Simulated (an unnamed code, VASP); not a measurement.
**TaSb2: VASP beside the unnamed code**

Aim: how closely do two programs agree when they are given the same cell, functional and k mesh?

Calculated with the unnamed code; plane waves, with VASP 6.6.1 beside it; relaxation of cell and atoms at r2SCAN.

### Step 1. Starting point

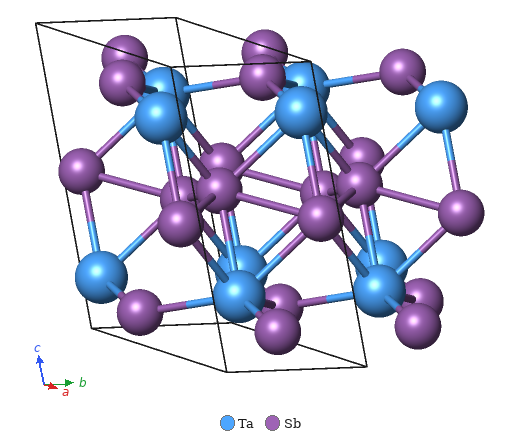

The cell as given, slightly off an axis (tantalum blue, antimony purple). 1×2×1 cells are drawn. This picture shows the conventional cell, with its axes. Some periodic images of atoms are drawn too.

### Step 2. The unnamed code: relaxation of cell and atoms, r2SCAN

The unnamed code runs on its default PAW (the set named soft_2) files.

The relaxed volume is the usual yardstick between codes: its relative difference is about their pressure difference at one cell divided by the bulk modulus.

input.yaml

```yaml
crystal:
  lattice:
    - [5.1376696421, -1.848878578, 0.0]
    - [5.1376696421, 1.848878578, 0.0]
    - [-4.2456934306, 0.0, 7.1993285779]
  atoms:
    - { symbol: Ta, position: [0.84885688, 0.84885688, 0.81100998] }
    - { symbol: Ta, position: [0.15114312, 0.15114312, 0.18899002] }
    - { symbol: Sb, position: [0.14828423, 0.14828423, 0.53529996] }
    - { symbol: Sb, position: [0.85171578, 0.85171578, 0.46470004] }
    - { symbol: Sb, position: [0.40461722, 0.40461722, 0.11031141] }
    - { symbol: Sb, position: [0.59538278, 0.59538278, 0.88968859] }
hamiltonian:
  xc: r2scan
  pseudopotentials: { kind: paw }
kpoints:
  mp_grid: { grid: [7, 7, 3] }
scf:
  occupations: { method: fermi_dirac, width: 0.05 }
relax:
  f_tol: 0.01
  max_steps: 60
  cell: { stress_tol: 0.05 }
output:
  forces: true
  stress: true
```

Started as:

```
dft run input.yaml --threads 4 --pin off --max-ram 9216MiB --backend cpu --events-out ev --progress --plain --runs-dir out
```

Numbers of over 12 decimals in the logs are rounded to 6 here.

Output:

```text
Engine: dft, aarch64-unknown-linux-gnu
Pseudopotentials: kind: paw
Pseudopotential: Ta, paw, valence charge 13, recommended cutoff 500 eV (meta_gga), Ta.paw
Pseudopotential: Sb, paw, valence charge 15, recommended cutoff 500 eV (meta_gga), Sb.paw
Functional definition: r2SCAN
  parameter k0 = 0.174
  parameter k1 = 0.065
  parameter a1 = 4.9479
  exchange = r2scan_x(k0 = k0, k1 = k1, a1 = a1)
  correlation = r2scan_c
Crystal: 6 atoms, lattice volume = 136.772 Å³
Basis set: ecut = 500 eV, 3469 PW (Γ), exchange–correlation on 160×160×256 points (64 copies of the dense FFT grid, shifted against one another)
Bands: 52, of which v1, the nominal top of the filled ones, is band 43 counted from 1 (42 counted from 0)
Symmetry: 4 space group operations
Space group: C2/m (ITA 12), of the structure as read, at distance tolerance 5.2e-5 Å
k-points: 44 of 147
Non-local potential: Ta, projectors of the file, l = 0: 3, l = 1: 2, l = 2: 2, l = 3: 1
Non-local potential: Sb, projectors of the file, l = 0: 2, l = 1: 2, l = 2: 2, l = 3: 2
PAW form: soft (Blöchl's): semilocal exchange-correlation on the pseudo side does not see the compensation charge
PAW frozen core: Ta, regenerated for the run's functional (the file was generated under x = pbe(κ = 0.804, μ = 0.219515), c = pbe(β = 0.066725))
PAW frozen core: Sb, regenerated for the run's functional (the file was generated under x = pbe(κ = 0.804, μ = 0.219515), c = pbe(β = 0.066725))
PAW one-centre angular grid: Ta, 590 points (default); XC on 160 Gauss nodes
PAW one-centre angular grid: Sb, 590 points (default); XC on 160 Gauss nodes
Initial density: superposition of atomic densities (neutral atoms: chi_scale 0, normalization atom), corrected by the library's trained network
Initial wavefunctions: pseudopotential atomic-orbital guess
Functional: x = r2scan, c = r2scan; τ floored in thin density (d = 2e-4 eV/Å³)
SCF iter   1: F=—  HF=-45886.094763 eV  |F-HF|=—  |Δ(HF+E_count)|=         —  Δρ=6.65e-3  dr2=3.18e-2  dr2_τ=3.03e-2  ethr=1.77e-3  ⟨swp⟩=7.0  Hψ=9655  notcnv=0  defer=14
preconditioner: auto → Kerker (q_TF=auto, 2.525 Å⁻¹)  [metal: Δε(μ)=0.016 eV  Ē_g=7.487 eV  σ=0.050 eV  W_gap=0.08  n_scr=38 (ndim 8)  ℏωp=17.4 eV  f_vac=0.000  D(μ)=0.91/eV (n_scr^D=2)]
SCF iter   2: F=—  HF=-45886.211243 eV  |F-HF|=—  |Δ(HF+E_count)|=   1.16e-1  Δρ=4.37e-3  dr2=1.62e-2  dr2_τ=6.53e-4  ethr=3.69e-5  ⟨swp⟩=2.0  Hψ=4744  notcnv=0  defer=95
SCF iter   3: F=—  HF=-45886.219249 eV  |F-HF|=—  |Δ(HF+E_count)|=   8.01e-3  Δρ=6.25e-4  dr2=1.26e-3  dr2_τ=1.50e-4  ethr=1.88e-5  ⟨swp⟩=2.0  Hψ=4298  notcnv=0  defer=95
SCF iter   4: F=—  HF=-45886.219370 eV  |F-HF|=—  |Δ(HF+E_count)|=   1.21e-4  Δρ=2.68e-4  dr2=1.66e-4  dr2_τ=1.85e-5  ethr=1.47e-6  ⟨swp⟩=2.0  Hψ=2668  notcnv=0  defer=95
SCF iter   5: F=—  HF=-45886.219412 eV  |F-HF|=—  |Δ(HF+E_count)|=   4.29e-5  Δρ=1.06e-4  dr2=3.45e-5  dr2_τ=1.57e-6  ethr=1.93e-7  ⟨swp⟩=2.0  Hψ=2809  notcnv=0  defer=95
SCF iter   6: F=—  HF=-45886.219368 eV  |F-HF|=—  |Δ(HF+E_count)|=   4.42e-5  Δρ=3.14e-5  dr2=1.70e-6  dr2_τ=4.01e-8  ethr=4.01e-8  ⟨swp⟩=2.0  Hψ=2852  notcnv=0  defer=95
SCF iter   7: F=—  HF=-45886.219369 eV  |F-HF|=—  |Δ(HF+E_count)|=   5.67e-7  Δρ=8.89e-6  dr2=1.39e-7  dr2_τ=2.54e-9  ethr=1.98e-9  ⟨swp⟩=3.0  Hψ=4159  notcnv=0  defer=95
SCF iter   8: F=-45886.219369 eV  HF=-45886.219369 eV  |F-HF|=1.76e-9  |Δ(HF+E_count)|=   6.07e-8  Δρ=2.19e-6  dr2=1.19e-8  dr2_τ=3.33e-10  ethr=1.16e-10  ⟨swp⟩=4.7  Hψ=6990  notcnv=0
SCF 1 converged in 8 iterations: F = -45886.219369 eV  dr2 = 1.19e-8
  greatest PAW one-centre occupation: 0.998 electrons in one spin orbital (limit 2), on the Ta atom at site 1 (counted from 0), in its partial waves of l = 0
relax step   1: F+E_penalty+E_count = -45886.21936883 eV  Δ(F+E_penalty+E_count) = +0.000e0 eV  max|allowed force component| = 7.142e-2 eV/Å  Δτ_max = 0.0000 Å  P = -0.326 GPa  Ω = 136.772 Å³  (8 SCF iters, dr2 threshold 1.00e-7 eV, accepted)
[...]
relax step   2: F+E_penalty+E_count = -45886.21568411 eV  Δ(F+E_penalty+E_count) = +3.685e-3 eV  max|allowed force component| = 1.797e-1 eV/Å  Δτ_max = 0.0120 Å  P = +0.724 GPa  Ω = 135.898 Å³  energy of the carried Pulay correction = +1.439e-4 eV  (6 SCF iters, dr2 threshold 5.59e-7 eV, rejected (line search))
[...]
relax step   3: F+E_penalty+E_count = -45886.22031201 eV  Δ(F+E_penalty+E_count) = -9.432e-4 eV  max|allowed force component| = 2.674e-3 eV/Å  Δτ_max = 0.0036 Å  P = +0.009 GPa  Ω = 136.456 Å³  energy of the carried Pulay correction = +5.196e-5 eV  (10 SCF iters, accepted)
[...]
relax step   4: F+E_penalty+E_count = -45886.22026162 eV  Δ(F+E_penalty+E_count) = +5.039e-5 eV  max|allowed force component| = 2.679e-3 eV/Å  Δτ_max = 0.0000 Å  P = +0.008 GPa  Ω = 136.456 Å³  stress off target by 2.67e-2 GPa  SCF on the basis re-selected at this cell (its energy is not comparable with the rows above)  (3 SCF iters)
basis re-selected at this cell: Δ(F+E_penalty+E_count) = +5.039e-5 eV, ΔP = -0.000 GPa vs the last step (what re-selecting the basis moved, of the pressure what is left beyond the Pulay correction that the steps carried, after the strain that the cell walked since its last selection, with what the two solves' SCF thresholds leave and, on support functions, any second-order correction that the steps lacked; it is no m [...]
SCF converged after 3 iterations
Free energy (F): -45886.220262 eV
Harris-Foulkes:  -45886.220262 eV  (|F-HF|=1.46e-11)
Internal energy: -45886.213480 eV  (E = F + TS)
E sigma→0 (E₀):  -45886.216871 eV
Entropy (-TS):   -0.006781 eV (-1.130 meV/atom)
Fermi energy:    14.289613 eV
--- Per-component energies (eV) ---
  E_band       = -817.593519
  E_kinetic    = 1564.998718
  E_local      = -6918.161978  (includes V_loc(G=0)·N_el)
  E_nonlocal   = 1486.987777
  E_hartree    = 3068.764523
  E_xc         = -920.266657
  E_vxc        = -857.547291  (∫ρ·V_xc dr)
  E_paw        = -35260.884478  (= ΣΔE_a)
  E_vpaw       = -2281.021177  (= ΣTr[D̂ρ^β])
  E_aug_tail   = 0.000157  (compensation charges beyond the density's cutoff)
  E_vtau       = 49.621084  (kinetic-family band-sum trace: ∫τ·v_τ [+ j·A + Jᵃ·Aᵃ] dr)
  E_ewald      = -8908.163130
  E_core_change = 0.511587  (= ΣΔE_core)
  E_smearing   = -0.006781  (= −TS)
  E_closure    = 0.000000  (closes the sum)
  Σ components = -45886.220262   (vs F -45886.220262, Δ=0.00e0)
--- Forces (eV/Å), atoms counted from 1 ---
  atom   1  Ta    -0.00017186    -0.00000000    -0.00176738
  atom   2  Ta     0.00017186     0.00000000     0.00176738
  atom   3  Sb     0.00086490    -0.00000000    -0.00171722
  atom   4  Sb    -0.00086490     0.00000000     0.00171722
  atom   5  Sb     0.00267933     0.00000000    -0.00100491
  atom   6  Sb    -0.00267933    -0.00000000     0.00100491
  max |Σ_I F_I| component: 2.17e-19 eV/Å
--- Stress (GPa, compression-positive) ---
       -0.012774      -0.000000      -0.002826
       -0.000000       0.026738      -0.000000
       -0.002826      -0.000000       0.010761
  P = ⅓ Tr σ = 0.0082 GPa (0.082 kbar)
--- Relaxed structure (3 steps of the walk, 2 accepted, 1 SCFs on fresh bases) ---
  F+E_penalty+E_count = -45886.22026162 eV   max|allowed force component| = 2.679e-3 eV/Å   (the final SCF, on the basis selected at the relaxed cell)
  cell:  # Å, volume = 136.4558 Å³
    - [5.131788, -1.848074, 0.00122201]
    - [5.131788, 1.848074, 0.00122201]
    - [-4.239120, -1.4826310448822851e-18, 7.193045]
  atoms:
    - { symbol: Ta, position: [0.849108, 0.849108, 0.810997] }
    - { symbol: Ta, position: [0.150892, 0.150892, 0.189003] }
    - { symbol: Sb, position: [0.148519, 0.148519, 0.535101] }
    - { symbol: Sb, position: [0.851481, 0.851481, 0.464899] }
    - { symbol: Sb, position: [0.404785, 0.404785, 0.110229] }
    - { symbol: Sb, position: [0.595215, 0.595215, 0.889771] }
```

The job ended after 36 s (4 threads of Arm Neoverse V1, shared host; peak memory 1.1 GiB; 2.3 min of CPU time).

### Step 3. VASP: relaxation of cell and atoms, r2SCAN

The same cell, functional, mesh and smearing now go to VASP, with its own data sets and cutoff.

Lines of VASP's logs that name or quote its potential files are left out.

INCAR

```
SYSTEM = TaSb2
PREC = Accurate
ENCUT = 520
EDIFF = 1E-06
NELM = 100
ISMEAR = -1
SIGMA = 0.05
LREAL = .FALSE.
ALGO = Normal
METAGGA = R2SCAN
LASPH = .TRUE.
NBANDS = 27
LORBIT = 11
LWAVE = .FALSE.
LCHARG = .FALSE.
KPAR = 4
IBRION = 2
NSW = 60
ISIF = 3
EDIFFG = -0.01
```

POSCAR

```
TaSb2
1.0
    5.1376696421     -1.8488785780      0.0000000000
    5.1376696421      1.8488785780      0.0000000000
   -4.2456934306      0.0000000000      7.1993285779
Ta Sb
2 4
Direct
    0.8488568800      0.8488568800      0.8110099800
    0.1511431200      0.1511431200      0.1889900200
    0.1482842300      0.1482842300      0.5352999600
    0.8517157800      0.8517157800      0.4647000400
    0.4046172200      0.4046172200      0.1103114100
    0.5953827800      0.5953827800      0.8896885900
```

KPOINTS

```
Automatic mesh
0
Gamma
7 7 3
0 0 0
```

The projector-augmented-wave data sets are Ta_pv and Sb (PBE family, release 64).

Started as:

```
mpirun -np 4 vasp_std
```

Output:

```text
[banner, memory and clock lines left out]
running    4 mpi-ranks, on    1 nodes
 distrk:  each k-point on    1 cores,    4 groups
 distr:  one band on    1 cores,    1 groups

 POSCAR found type information on POSCAR TaSb
 POSCAR found :  2 types and       6 ions
|                                                                             |
|               ----> ADVICE to this user running VASP <----                  |
|                                                                             |
|     You enforced a specific xc type in the INCAR file but a different       |
|     [... a line on the potential file left out ...]
|     I HOPE YOU KNOW WHAT YOU ARE DOING!                                     |
|                                                                             |

 LDA part: xc-table for (None), standard interpolation
 POSCAR, INCAR and KPOINTS ok, starting setup
 FFT: planning ... GRIDC
 FFT: planning ... GRID_SOFT
 FFT: planning ... GRID
 WAVECAR not read
 entering main loop
       N       E                     dE             d eps       ncg     rms          rms(c)
DAV:   1     0.167239340346E+03    0.16724E+03   -0.19590E+04  2472   0.142E+03
DAV:   2    -0.189540181391E+03   -0.35678E+03   -0.35117E+03  2794   0.340E+02
DAV:   3    -0.209214220886E+03   -0.19674E+02   -0.19207E+02  3051   0.724E+01
DAV:   4    -0.209654058076E+03   -0.43984E+00   -0.43648E+00  2992   0.109E+01
DAV:   5    -0.209662667180E+03   -0.86091E-02   -0.85959E-02  3192   0.166E+00    0.179E+01
DAV:   6    -0.200979238039E+03    0.86834E+01   -0.42983E+00  3061   0.153E+01    0.767E+00
DAV:   7    -0.200993970148E+03   -0.14732E-01   -0.40586E-01  2844   0.388E+00    0.294E+00
DAV:   8    -0.201015842052E+03   -0.21872E-01   -0.92376E-02  3024   0.196E+00    0.649E-01
DAV:   9    -0.201018836831E+03   -0.29948E-02   -0.79595E-03  2860   0.538E-01    0.295E-01
DAV:  10    -0.201019486949E+03   -0.65012E-03   -0.16759E-03  3046   0.238E-01    0.966E-02
DAV:  11    -0.201019528441E+03   -0.41493E-04   -0.25084E-04  3053   0.826E-02    0.307E-02
DAV:  12    -0.201019526973E+03    0.14679E-05   -0.94120E-05  3128   0.424E-02    0.916E-03
DAV:  13    -0.201019523818E+03    0.31557E-05   -0.23819E-05  3074   0.210E-02    0.436E-03
DAV:  14    -0.201019523680E+03    0.13737E-06   -0.13315E-06  1575   0.620E-03
   1 F= -.20101952E+03 E0= -.20101610E+03  d E =-.201020E+03
[...]
2 F= -.20101990E+03 E0= -.20101650E+03  d E =-.377987E-03
[...]
3 F= -.20102001E+03 E0= -.20101660E+03  d E =-.490491E-03
[...]
4 F= -.20102009E+03 E0= -.20101668E+03  d E =-.731831E-04
 trial-energy change:   -0.000073  1 .order   -0.000083   -0.000310    0.000144
 step:   0.6121(harm=  0.6394)  dis= 0.00110  next Energy=  -201.020113 (dE=-0.985E-04)
 bond charge predicted
       N       E                     dE             d eps       ncg     rms          rms(c)
DAV:   1    -0.201020133136E+03   -0.45231E-04   -0.40089E-03  2394   0.473E-01    0.539E-02
DAV:   2    -0.201020117791E+03    0.15346E-04   -0.34766E-04  2548   0.131E-01    0.189E-02
DAV:   3    -0.201020112486E+03    0.53043E-05   -0.24056E-05  3138   0.316E-02    0.752E-03
DAV:   4    -0.201020112153E+03    0.33363E-06   -0.37807E-06  2573   0.956E-03
   5 F= -.20102011E+03 E0= -.20101671E+03  d E =-.979817E-04
 curvature:  -0.40 expect dE=-0.104E-04 dE for cont linesearch -0.114E-06
 trial: gam= 0.09811 g(F)=  0.788E-05 g(S)=  0.178E-04 ort =-0.109E-04 (trialstep = 0.871E+00)
 search vector abs. value=  0.276E-04
 reached required accuracy - stopping structural energy minimisation
```

Hardware: 4 MPI ranks of Intel Xeon 6975P-C (Granite Rapids), shared host.

Parts of OUTCAR (step 3):

```text
ion  position               nearest neighbor table
   1  0.849  0.849  0.811-   3 2.86   3 2.86   4 2.91   5 2.92   5 2.92   6 2.93   6 2.93   6 2.99
                             2 3.11
   2  0.151  0.151  0.189-   4 2.86   4 2.86   3 2.91   6 2.92   6 2.92   5 2.93   5 2.93   5 2.99
                             1 3.11
   3  0.148  0.148  0.535-   4 2.79   1 2.86   1 2.86   2 2.91   4 3.06   4 3.06   5 3.64   5 3.64
                             6 3.76   6 3.76
   4  0.852  0.852  0.465-   3 2.79   2 2.86   2 2.86   1 2.91   3 3.06   3 3.06   6 3.64   6 3.64
                             5 3.76   5 3.76
   5  0.405  0.405  0.110-   1 2.92   1 2.92   2 2.93   2 2.93   2 2.99   6 3.30   6 3.31   6 3.31
                             3 3.64   3 3.64   4 3.76   4 3.76
   6  0.595  0.595  0.890-   2 2.92   2 2.92   1 2.93   1 2.93   1 2.99   5 3.30   5 3.31   5 3.31
                             4 3.64   4 3.64   3 3.76   3 3.76

  LATTYP: Found a base centered monoclinic cell.
 ALAT       =    10.2753392842
 B/A-ratio  =     0.3598671590
 C/A-ratio  =     0.8134042678
 COS(beta)  =    -0.5079792987

 Subroutine GETGRP returns: Found  4 space group operations
 (whereof  4 operations were pure point group operations)

The static configuration has the point symmetry C_2h.

 Found     44 irreducible k-points:

   k-points           NKPTS =     44   k-points in BZ     NKDIM =     44   number of bands    NBANDS=     27

   dimension x,y,z NGX =    42 NGY =   42 NGZ =   64
   dimension x,y,z NGXF=    84 NGYF=   84 NGZF=  128

   ENCUT  =  520.0 eV  38.22 Ry    6.18 a.u.  10.15 10.15 15.54*2*pi/ulx,y,z

   NELECT =      42.0000    total number of electrons

 k-points in reciprocal lattice and weights: Automatic mesh
   0.00000000  0.00000000  0.00000000       0.007
   0.14285714  0.00000000  0.00000000       0.027
   0.28571429  0.00000000  0.00000000       0.027
   0.42857143  0.00000000  0.00000000       0.027
   0.14285714  0.14285714  0.00000000       0.014
   0.28571429  0.14285714  0.00000000       0.027
   0.42857143  0.14285714  0.00000000       0.027
  -0.42857143  0.14285714 -0.00000000       0.027
  -0.28571429  0.14285714 -0.00000000       0.027
[...]
-0.14285714 -0.28571429  0.33333333       0.027
  -0.14285714 -0.14285714  0.33333333       0.014

 average (electrostatic) potential at core
       1 -40.5010       2 -40.5010       3 -89.4528       4 -89.4528       5 -89.2481
       6 -89.2481

 E-fermi :   8.3225

 k-point     1 :       0.0000    0.0000    0.0000
  band No.  band energies     occupation
    ...
     17       6.4159      2.00000
     18       6.6967      2.00000
     19       7.2455      2.00000
     20       7.2762      2.00000
     21       7.7154      1.99999
     22       8.9658      0.00001
     23       9.8558      0.00000
     24      10.3852      0.00000
     25      10.8488      0.00000
     26      11.3270      0.00000
    ...

 k-point     2 :       0.1429    0.0000    0.0000
  band No.  band energies     occupation
    ...
     17       6.2452      2.00000
     18       6.4826      2.00000
     19       6.7790      2.00000
     20       7.0867      2.00000
     21       7.6162      2.00000
     22       9.3095      0.00000
     23       9.6127      0.00000
     24      10.3753      0.00000
     25      10.5275      0.00000
     26      10.9093      0.00000
    ...

 k-point     3 :       0.2857    0.0000    0.0000
  band No.  band energies     occupation
    ...
     17       5.7283      2.00000
     18       6.1996      2.00000
     19       6.6013      2.00000
     20       6.8664      2.00000
     21       7.2297      2.00000
     22       9.3005      0.00000
     23       9.6831      0.00000
     24      10.1304      0.00000
     25      10.6828      0.00000
     26      10.8675      0.00000
    ...

  Total       -0.0194470     -0.0124010     -0.0005246      0.0000000      0.0000000     -0.0290144
  in kB       -0.2279332     -0.1453492     -0.0061492      0.0000000      0.0000000     -0.3400701
  external PRESSURE =      -0.1264772 kB  Pullay stress =       0.0000000 kB

  energy-cutoff  :      520.00
  volume of cell :      136.70
      direct lattice vectors                 reciprocal lattice vectors
     5.135983007 -1.849309634  0.002093702     0.097328956 -0.270371165  0.057379816
     5.135983007  1.849309634  0.002093702     0.097328956  0.270371165  0.057379816
    -4.241366081  0.000000000  7.194302078    -0.000056650  0.000000000  0.138965492

 POSITION                                       TOTAL-FORCE (eV/Angst)
 -----------------------------------------------------------------------------------
      5.28197      0.00000      5.83751         0.004639      0.000000      0.006965
      0.74863      0.00000      1.36098        -0.004639      0.000000     -0.006965
     -0.74349      0.00000      3.85073        -0.001987      0.000000     -0.002660
      6.77409      0.00000      3.34776         0.001987      0.000000      0.002660
      3.69018      0.00000      0.79542         0.000744      0.000000      0.000220
      2.34042      0.00000      6.40307        -0.000744      0.000000     -0.000220
 -----------------------------------------------------------------------------------
    total drift:                               -0.000014     -0.000000      0.000000

  FREE ENERGIE OF THE ION-ELECTRON SYSTEM (eV)
  ---------------------------------------------------
  free  energy   TOTEN  =      -201.0201121527 eV

  energy  without entropy=     -201.0133001212  energy(sigma->0) =     -201.01670614

 reached required accuracy - stopping structural energy minimisation

 total charge
# of ion       s       p       d       tot
------------------------------------------
    1        0.283   6.134   2.369   8.786
    2        0.283   6.134   2.369   8.786
    3        1.123   1.303   0.062   2.488
    4        1.123   1.303   0.062   2.488
    5        1.109   1.313   0.056   2.478
    6        1.109   1.313   0.056   2.478
--------------------------------------------------
tot          5.031  17.499   4.973  27.503

[... 3 further parts left out ...]
```

### Step 4. Comparison

Known differences besides the PAW data sets themselves: VASP keeps PBE cores, the unnamed code makes them for the functional; both relaxations stop at a tolerance, which leaves soft axes loose, and VASP keeps its plane-wave basis; the data sets hold 86 valence electrons in the unnamed code (default PAW (the set named soft_2) files) and 42 in VASP; the cutoff is 500 eV in the unnamed code and 520 eV in VASP; the unnamed code adds a Pulay correction to the stress that steers its cell, VASP none. Total energies have different zeros and are not compared.

Compared:

```
                                         quantity  unnamed   VASP  difference
                                      volume (Å³)  136.46  136.70     -0.18 %
edge a after relaxation, in the typed setting (Å)   5.454   5.459     -0.08 %
edge c after relaxation, in the typed setting (Å)   8.349   8.351     -0.03 %
```

The walks stopped with 0.01 GPa left in the unnamed code and -0.01 GPa in VASP; each walk ends within a tolerance, so the volume difference is uncertain by about these residues over the bulk modulus, most in soft cells.

### Step 5. Outcome

```yaml
difference_in_volume_relaxation_of_cell_and_atoms_r2scan: -0.18 %
```

What this shows: The difference in volume is -0.18 % (relaxation of cell and atoms, r2SCAN), within the 1.2 % picked in this series as the mark of a large difference, as far as the stopping tolerances let one tell. Differences of this kind measure data sets and numerical settings, not the functional's error against experiment.

[Lines on the potential files, build, host, timing and source positions are cut from VASP's logs without a mark.]

[Logs are printed without paths, hosts, clocks, repeated set-up lines and the standing remarks that a program may print on its own settings, such as how far it seeks lower states.]

[Hosts, paths, dates, database ids (printed as entryN), source tags and the programs' standing remarks are cut or masked in the printed files.]
